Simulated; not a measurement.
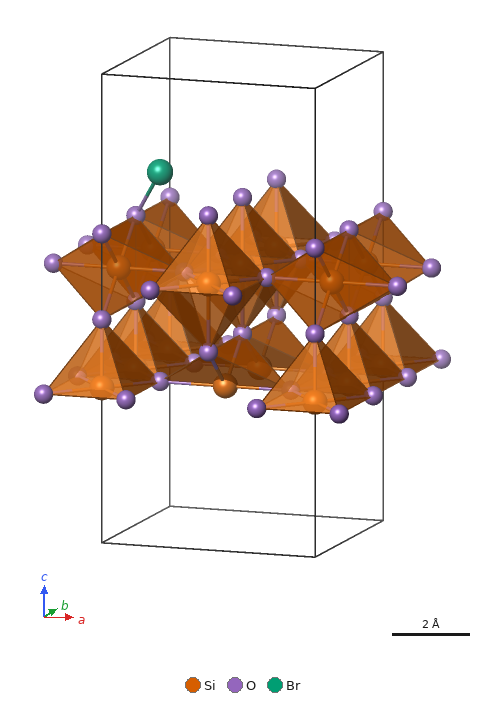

The input geometry (polyhedral view of the cell of the calculation, with the vacuum cut short, seen slightly off an axis; polyhedra are completed across the faces of the cell). An atom can appear more than once, as a periodic image.

# Geometry relaxation, with input and output: Si8BrO16 (part 1 of 4)

System: Si8BrO16 (slab, 25 atoms in the cell).
Method: DFT LDA, scalar-relativistic, plane waves, PAW, PAW set soft_1, spin-polarised.

The structure derives from an entry of the Crystallography Open Database. The input holds or restrains some coordinates. It belongs to a series of runs on one base structure; here: end point B relaxed.

## The program's output
```
Warning: [file] the record states the generating functional pbe (its physics header spells it `PBE`), which answers neither for hamiltonian.xc's functional nor for the lda family's — results may be inconsistent (PPs are generated against a specific XC)
Warning: [file] the record states the generating functional pbe (its physics header spells it `PBE`), which answers neither for hamiltonian.xc's functional nor for the lda family's — results may be inconsistent (PPs are generated against a specific XC)
Warning: [file] the record states the generating functional pbe (its physics header spells it `PBE`), which answers neither for hamiltonian.xc's functional nor for the lda family's — results may be inconsistent (PPs are generated against a specific XC)
Engine: dft, aarch64-unknown-linux-gnu
Pseudopotentials: kind: paw
Pseudopotential: Si, paw, valence charge 4, recommended cutoff 420 eV (normal), [file]
Pseudopotential: O, paw, valence charge 6, recommended cutoff 420 eV (normal), [file]
Pseudopotential: Br, paw, valence charge 7, recommended cutoff 420 eV (normal), [file]
Functional definition: SPW92
  exchange = slater_x
  correlation = pw_c
Crystal: 25 atoms, lattice volume = 560.460 Å³
Basis set: ecut = 420 eV, 10957 PW (Γ)
Bands: 93, of which v1, the nominal top of the filled ones, is band 68 counted from 1 (67 counted from 0)
Symmetry: 1 space group operations
Space group: P1 (ITA 1), of the structure as read, at distance tolerance 8.2e-5 Å
Magnetic group: BNS 1.1 (UNI 1), of the structure as read, at distance tolerance 8.2e-5 Å
k-points: 4 of 6 (time reversal used)
Non-local potential: Si, projectors of the file, l = 0: 2, l = 1: 2, l = 2: 1
Non-local potential: O, projectors of the file, l = 0: 2, l = 1: 2, l = 2: 1
Non-local potential: Br, projectors of the file, l = 0: 2, l = 1: 2, l = 2: 2
PAW form: soft (Blöchl's): semilocal exchange-correlation on the pseudo side does not see the compensation charge
PAW frozen core: Si, regenerated for the run's functional, and the local potential with it (the file was generated under x = pbe(κ = 0.804, μ = 0.2195149727645171), c = pbe(β = 0.06672455060314922))
PAW frozen core: O, regenerated for the run's functional, and the local potential with it (the file was generated under x = pbe(κ = 0.804, μ = 0.2195149727645171), c = pbe(β = 0.06672455060314922))
PAW frozen core: Br, regenerated for the run's functional, and the local potential with it (the file was generated under x = pbe(κ = 0.804, μ = 0.2195149727645171), c = pbe(β = 0.06672455060314922))
PAW one-centre angular grid: Si, 110 points (default); XC on 64 Gauss nodes
PAW one-centre angular grid: O, 110 points (default); XC on 64 Gauss nodes
PAW one-centre angular grid: Br, 110 points (default); XC on 64 Gauss nodes
Initial density: superposition of atomic densities (neutral atoms: chi_scale 0, normalization atom)
Starting moments: Σ|m| = 1 μB on 1 of 25 sites
Initial wavefunctions: pseudopotential atomic-orbital guess
Functional: x = slater, c = lda
SCF iter   1: F=—  HF=-16476.967291 eV  |F-HF|=—  |Δ(HF+E_count)|=         —  Δρ=5.95e-2 (↑5.95e-2 ↓5.75e-2)  dr2=1.07e2  dr2_m=1.61e-1  M=0.975 μB ∫|m|=1.009 μB  β_m=0.30  ethr=3.10e-3  ⟨swp⟩=9.2  Hψ=4427  notcnv=0  defer=48
preconditioner: auto → Resta (q_TF=auto, 2.152 Å⁻¹)  ε∞=2.1  [insulator: Δε(μ)=0.128 eV  Ē_g=17.380 eV  σ=0.020 eV  W_gap=0.92  n_scr=94 (ndim 8)  ℏωp=18.2 eV  f_vac=0.533  D(μ)=2.30/eV (n_scr^D=4)  ε∞_Penn≈2.1  vacuum switching on, ρ_ref=2.2e-2 e/Å³]
spin=Collinear: Resta preconditioning applied to the charge; magnetization (m = ρ↑ − ρ↓) channel mixes plain (no charge-response kernel on spin).
SCF iter   2: F=—  HF=-16465.979581 eV  |F-HF|=—  |Δ(HF+E_count)|=    1.10e1  Δρ=6.11e-2 (↑6.11e-2 ↓6.01e-2)  dr2=3.34e2  dr2_m=1.19e-1  M=0.294 μB ∫|m|=0.436 μB  β_m=0.30  ethr=3.10e-3  ⟨swp⟩=5.0  Hψ=1945  notcnv=0  defer=153
SCF iter   3: F=—  HF=-16468.592146 eV  |F-HF|=—  |Δ(HF+E_count)|=    2.61e0  Δρ=3.65e-2 (↑3.65e-2 ↓3.59e-2)  dr2=1.70e2  dr2_m=2.60e-1  M=0.992 μB ∫|m|=1.008 μB  β_m=0.30  ethr=3.10e-3  ⟨swp⟩=3.6  Hψ=1775  notcnv=0  defer=162
SCF iter   4: F=—  HF=-16457.754318 eV  |F-HF|=—  |Δ(HF+E_count)|=    1.08e1  Δρ=2.64e-2 (↑2.64e-2 ↓2.42e-2)  dr2=2.44e1  dr2_m=9.86e-2  M=0.018 μB ∫|m|=0.153 μB  β_m=0.30  ethr=3.10e-3  ⟨swp⟩=3.0  Hψ=1252  notcnv=0  defer=160
SCF iter   5: F=—  HF=-16455.167524 eV  |F-HF|=—  |Δ(HF+E_count)|=    2.59e0  Δρ=1.80e-2 (↑1.80e-2 ↓1.75e-2)  dr2=1.76e1  dr2_m=4.34e-2  M=0.333 μB ∫|m|=0.366 μB  β_m=0.30  ethr=3.10e-3  ⟨swp⟩=2.0  Hψ=1314  notcnv=0  defer=160
SCF iter   6: F=—  HF=-16459.537211 eV  |F-HF|=—  |Δ(HF+E_count)|=    4.37e0  Δρ=5.79e-2 (↑5.63e-2 ↓5.79e-2)  dr2=1.37e2  dr2_m=2.61e-2  M=0.124 μB ∫|m|=0.171 μB  β_m=0.30  ethr=3.10e-3  ⟨swp⟩=4.0  Hψ=1175  notcnv=0  defer=160
SCF iter   7: F=—  HF=-16453.548392 eV  |F-HF|=—  |Δ(HF+E_count)|=    5.99e0  Δρ=1.25e-2 (↑1.24e-2 ↓1.25e-2)  dr2=4.39e0  dr2_m=8.12e-3  M=0.305 μB ∫|m|=0.348 μB  β_m=0.30  ethr=3.10e-3  ⟨swp⟩=3.5  Hψ=1355  notcnv=0  defer=150
SCF iter   8: F=—  HF=-16453.885700 eV  |F-HF|=—  |Δ(HF+E_count)|=   3.37e-1  Δρ=1.67e-2 (↑1.67e-2 ↓1.53e-2)  dr2=1.22e1  dr2_m=4.40e-2  M=0.489 μB ∫|m|=0.503 μB  β_m=1.00  ethr=3.10e-3  ⟨swp⟩=3.5  Hψ=1098  notcnv=0  defer=136
SCF iter   9: F=—  HF=-16453.097350 eV  |F-HF|=—  |Δ(HF+E_count)|=   7.88e-1  Δρ=1.37e-2 (↑8.35e-3 ↓1.37e-2)  dr2=4.30e0  dr2_m=8.05e-2  M=0.504 μB ∫|m|=0.540 μB  β_m=0.30  ethr=3.10e-3  ⟨swp⟩=2.8  Hψ=1021  notcnv=0  defer=131
SCF iter  10: F=—  HF=-16453.084397 eV  |F-HF|=—  |Δ(HF+E_count)|=   1.30e-2  Δρ=8.01e-3 (↑8.01e-3 ↓7.58e-3)  dr2=2.87e0  dr2_m=3.42e-2  M=0.461 μB ∫|m|=0.485 μB  β_m=0.30  ethr=3.10e-3  ⟨swp⟩=1.2  Hψ=702  notcnv=0  defer=131
SCF iter  11: F=—  HF=-16453.024798 eV  |F-HF|=—  |Δ(HF+E_count)|=   5.96e-2  Δρ=5.29e-3 (↑5.29e-3 ↓3.99e-3)  dr2=1.05e0  dr2_m=1.29e-2  M=0.197 μB ∫|m|=0.247 μB  β_m=0.30  ethr=2.12e-3  ⟨swp⟩=2.1  Hψ=782  notcnv=0  defer=126
SCF iter  12: F=—  HF=-16452.993357 eV  |F-HF|=—  |Δ(HF+E_count)|=   3.14e-2  Δρ=5.88e-3 (↑5.48e-3 ↓5.88e-3)  dr2=7.04e-1  dr2_m=3.73e-2  M=0.620 μB ∫|m|=0.648 μB  β_m=1.00  ethr=7.79e-4  ⟨swp⟩=1.8  Hψ=721  notcnv=0  defer=126
SCF iter  13: F=—  HF=-16452.984774 eV  |F-HF|=—  |Δ(HF+E_count)|=   8.58e-3  Δρ=8.06e-3 (↑2.96e-3 ↓8.06e-3)  dr2=7.08e-1  dr2_m=7.57e-2  M=0.968 μB ∫|m|=1.029 μB  β_m=1.00  ethr=5.21e-4  ⟨swp⟩=1.9  Hψ=626  notcnv=0  defer=126
SCF iter  14: F=—  HF=-16453.001443 eV  |F-HF|=—  |Δ(HF+E_count)|=   1.67e-2  Δρ=8.17e-3 (↑5.75e-3 ↓8.17e-3)  dr2=2.29e-1  dr2_m=1.91e-1  M=1.561 μB ∫|m|=1.655 μB  β_m=1.00  ethr=5.21e-4  ⟨swp⟩=2.2  Hψ=767  notcnv=0  defer=123
SCF iter  15: F=—  HF=-16453.073111 eV  |F-HF|=—  |Δ(HF+E_count)|=   7.17e-2  Δρ=8.27e-3 (↑3.26e-3 ↓8.27e-3)  dr2=6.93e-1  dr2_m=1.23e-1  M=1.909 μB ∫|m|=2.049 μB  β_m=0.30  ethr=1.69e-4  ⟨swp⟩=2.2  Hψ=1239  notcnv=0  defer=123
Mixer restart at iter 15: flushing history
spin-set hold released at iteration 15 (site moments' squared step at or under half its running peak, from the soft ceiling on): the magnetisation degrees of freedom join the quasi-Newton model from the next iteration; the mixer history was flushed
SCF iter  16: F=—  HF=-16453.558978 eV  |F-HF|=—  |Δ(HF+E_count)|=   4.86e-1  Δρ=1.67e-2 (↑8.65e-3 ↓1.67e-2)  dr2=9.66e0  dr2_m=2.71e-1  M=1.451 μB ∫|m|=1.598 μB  β_m=0.11  ethr=1.69e-4  ⟨swp⟩=3.5  Hψ=1320  notcnv=0  defer=139  recentre
SCF iter  17: F=—  HF=-16453.102067 eV  |F-HF|=—  |Δ(HF+E_count)|=   4.57e-1  Δρ=4.61e-3 (↑4.61e-3 ↓3.98e-3)  dr2=9.65e-1  dr2_m=4.97e-2  M=1.433 μB ∫|m|=1.659 μB  β_m=0.13  ethr=1.69e-4  ⟨swp⟩=2.9  Hψ=1238  notcnv=0  defer=149
SCF iter  18: F=—  HF=-16453.120108 eV  |F-HF|=—  |Δ(HF+E_count)|=   1.80e-2  Δρ=7.44e-3 (↑7.44e-3 ↓3.48e-3)  dr2=1.37e0  dr2_m=1.08e-1  M=2.045 μB ∫|m|=2.238 μB  β_m=0.06  ethr=1.69e-4  ⟨swp⟩=1.5  Hψ=731  notcnv=0  defer=135
SCF iter  19: F=—  HF=-16453.127193 eV  |F-HF|=—  |Δ(HF+E_count)|=   7.09e-3  Δρ=5.77e-3 (↑2.95e-3 ↓5.77e-3)  dr2=3.27e-1  dr2_m=7.90e-2  M=1.898 μB ∫|m|=2.062 μB  β_m=0.02  ethr=1.69e-4  ⟨swp⟩=1.9  Hψ=652  notcnv=0  defer=129
SCF iter  20: F=—  HF=-16453.136585 eV  |F-HF|=—  |Δ(HF+E_count)|=   9.39e-3  Δρ=3.62e-3 (↑2.68e-3 ↓3.62e-3)  dr2=7.21e-2  dr2_m=4.60e-2  M=1.832 μB ∫|m|=2.027 μB  β_m=0.02  ethr=1.69e-4  ⟨swp⟩=1.8  Hψ=680  notcnv=0  defer=125
SCF iter  21: F=—  HF=-16453.150699 eV  |F-HF|=—  |Δ(HF+E_count)|=   1.41e-2  Δρ=3.86e-3 (↑3.86e-3 ↓2.76e-3)  dr2=1.80e-1  dr2_m=4.68e-2  M=1.977 μB ∫|m|=2.196 μB  β_m=0.01  ethr=5.34e-5  ⟨swp⟩=1.8  Hψ=661  notcnv=0  defer=131
SCF iter  22: F=—  HF=-16453.167706 eV  |F-HF|=—  |Δ(HF+E_count)|=   1.70e-2  Δρ=2.83e-3 (↑2.79e-3 ↓2.83e-3)  dr2=4.49e-2  dr2_m=3.43e-2  M=1.979 μB ∫|m|=2.209 μB  β_m=0.06  ethr=5.34e-5  ⟨swp⟩=1.6  Hψ=637  notcnv=0  defer=131
SCF iter  23: F=—  HF=-16453.197280 eV  |F-HF|=—  |Δ(HF+E_count)|=   2.96e-2  Δρ=3.90e-3 (↑2.19e-3 ↓3.90e-3)  dr2=8.13e-2  dr2_m=3.27e-2  M=2.219 μB ∫|m|=2.460 μB  β_m=0.54  ethr=3.33e-5  ⟨swp⟩=3.0  Hψ=1115  notcnv=0  defer=133
[...]
  greatest PAW one-centre occupation: 0.933 electrons in one spin orbital (limit 2), on the Br atom at site 24 (counted from 0), in its partial waves of l = 0
relax step   1: F+E_penalty+E_count = -16453.20700403 eV  Δ(F+E_penalty+E_count) = +0.000e0 eV  max|allowed force component| = 3.741e0 eV/Å  Δτ_max = 0.0000 Å  (44 SCF iters, dr2 threshold 2.25e-5 eV, accepted)
Initial density: handed on by an earlier stage of this run
Starting moments: Σ|m| = 1 μB on 1 of 25 sites; this step starts from the density that it was given
Initial wavefunctions: those handed on with the density
preconditioner: auto → LDOS  [metal: Δε(μ)=0.060 eV  Ē_g=15.257 eV  σ=0.020 eV  W_gap=0.46  n_scr=94 (ndim 8)  ℏωp=18.2 eV  f_vac=0.541  D(μ)=7.27/eV (n_scr^D=32)]
spin=Collinear: LDOS preconditioning applied to the charge; magnetization (m = ρ↑ − ρ↓) channel mixes plain (no charge-response kernel on spin).
  greatest PAW one-centre occupation: 0.929 electrons in one spin orbital (limit 2), on the Br atom at site 24 (counted from 0), in its partial waves of l = 0
relax step   2: F+E_penalty+E_count = -16454.05964719 eV  Δ(F+E_penalty+E_count) = -8.526e-1 eV  max|allowed force component| = 3.234e0 eV/Å  Δτ_max = 0.1997 Å  (16 SCF iters, dr2 threshold 1.00e-4 eV, accepted)
preconditioner: auto → Resta (q_TF=auto, 2.152 Å⁻¹)  ε∞=2.4  [insulator: Δε(μ)=0.130 eV  Ē_g=15.294 eV  σ=0.020 eV  W_gap=0.92  n_scr=94 (ndim 8)  ℏωp=18.2 eV  f_vac=0.543  D(μ)=1.58/eV (n_scr^D=4)  ε∞_Penn≈2.4  vacuum switching on, ρ_ref=1.7e-2 e/Å³]
spin=Collinear: Resta preconditioning applied to the charge; magnetization (m = ρ↑ − ρ↓) channel mixes plain (no charge-response kernel on spin).
preconditioner: auto → LDOS  [metal: Δε(μ)=0.025 eV  Ē_g=15.218 eV  σ=0.020 eV  W_gap=0.30  n_scr=94 (ndim 8)  ℏωp=18.2 eV  f_vac=0.543  D(μ)=10.05/eV (n_scr^D=62)]
spin=Collinear: LDOS preconditioning applied to the charge; magnetization (m = ρ↑ − ρ↓) channel mixes plain (no charge-response kernel on spin).
relax step   3: F+E_penalty+E_count = -16455.18034065 eV  Δ(F+E_penalty+E_count) = -1.121e0 eV  max|allowed force component| = 3.222e0 eV/Å  Δτ_max = 0.1950 Å  (18 SCF iters, dr2 threshold 1.00e-4 eV, accepted)
preconditioner: auto → LDOS  [metal: Δε(μ)=0.013 eV  Ē_g=15.313 eV  σ=0.020 eV  W_gap=0.16  n_scr=94 (ndim 8)  ℏωp=18.2 eV  f_vac=0.545  D(μ)=8.88/eV (n_scr^D=48)]
spin=Collinear: LDOS preconditioning applied to the charge; magnetization (m = ρ↑ − ρ↓) channel mixes plain (no charge-response kernel on spin).
  greatest PAW one-centre occupation: 0.927 electrons in one spin orbital (limit 2), on the Br atom at site 24 (counted from 0), in its partial waves of l = 0
relax step   4: F+E_penalty+E_count = -16455.96246062 eV  Δ(F+E_penalty+E_count) = -7.821e-1 eV  max|allowed force component| = 1.949e0 eV/Å  Δτ_max = 0.1978 Å  (16 SCF iters, dr2 threshold 1.00e-4 eV, accepted)
preconditioner: auto → LDOS  [metal: Δε(μ)=0.012 eV  Ē_g=15.213 eV  σ=0.020 eV  W_gap=0.15  n_scr=94 (ndim 8)  ℏωp=18.2 eV  f_vac=0.544  D(μ)=15.58/eV (n_scr^D=102)]
spin=Collinear: LDOS preconditioning applied to the charge; magnetization (m = ρ↑ − ρ↓) channel mixes plain (no charge-response kernel on spin).
  greatest PAW one-centre occupation: 0.925 electrons in one spin orbital (limit 2), on the Br atom at site 24 (counted from 0), in its partial waves of l = 0
relax step   5: F+E_penalty+E_count = -16456.30009347 eV  Δ(F+E_penalty+E_count) = -3.376e-1 eV  max|allowed force component| = 1.599e0 eV/Å  Δτ_max = 0.1513 Å  (15 SCF iters, dr2 threshold 1.00e-4 eV, accepted)
preconditioner: auto → LDOS  [metal: Δε(μ)=0.033 eV  Ē_g=15.157 eV  σ=0.020 eV  W_gap=0.38  n_scr=94 (ndim 8)  ℏωp=18.2 eV  f_vac=0.541  D(μ)=13.10/eV (n_scr^D=74)]
spin=Collinear: LDOS preconditioning applied to the charge; magnetization (m = ρ↑ − ρ↓) channel mixes plain (no charge-response kernel on spin).
  greatest PAW one-centre occupation: 0.923 electrons in one spin orbital (limit 2), on the Br atom at site 24 (counted from 0), in its partial waves of l = 0
relax step   6: F+E_penalty+E_count = -16456.73186375 eV  Δ(F+E_penalty+E_count) = -4.318e-1 eV  max|allowed force component| = 9.140e-1 eV/Å  Δτ_max = 0.1914 Å  (17 SCF iters, dr2 threshold 1.00e-4 eV, accepted)
preconditioner: auto → LDOS  [metal: Δε(μ)=0.013 eV  Ē_g=15.138 eV  σ=0.020 eV  W_gap=0.15  n_scr=94 (ndim 8)  ℏωp=18.2 eV  f_vac=0.540  D(μ)=13.47/eV (n_scr^D=78)]
spin=Collinear: LDOS preconditioning applied to the charge; magnetization (m = ρ↑ − ρ↓) channel mixes plain (no charge-response kernel on spin).
  greatest PAW one-centre occupation: 0.921 electrons in one spin orbital (limit 2), on the Br atom at site 24 (counted from 0), in its partial waves of l = 0
relax step   7: F+E_penalty+E_count = -16457.14289945 eV  Δ(F+E_penalty+E_count) = -4.110e-1 eV  max|allowed force component| = 1.349e0 eV/Å  Δτ_max = 0.1975 Å  (17 SCF iters, dr2 threshold 1.00e-4 eV, accepted)
preconditioner: auto → Resta (q_TF=auto, 2.152 Å⁻¹)  ε∞=2.5  [insulator: Δε(μ)=0.253 eV  Ē_g=15.070 eV  σ=0.020 eV  W_gap=1.00  n_scr=94 (ndim 8)  ℏωp=18.2 eV  f_vac=0.541  D(μ)=0.05/eV (n_scr^D=0)  ε∞_Penn≈2.5  vacuum switching on, ρ_ref=1.6e-2 e/Å³]
spin=Collinear: Resta preconditioning applied to the charge; magnetization (m = ρ↑ − ρ↓) channel mixes plain (no charge-response kernel on spin).
  greatest PAW one-centre occupation: 0.922 electrons in one spin orbital (limit 2), on the Br atom at site 24 (counted from 0), in its partial waves of l = 0
```

Time and hardware: the LDA relaxation behind this (25 atoms in its input) took 5.2 min (wall time) on 4 threads of Arm Neoverse V1, with a peak memory of 1.2 GiB. Command: `dft run input.yaml --threads 4 --pin off --max-ram 10240MiB --backend cpu --events-out ev --progress --plain --runs-dir out`. The host was shared with other jobs. The program was a development build.
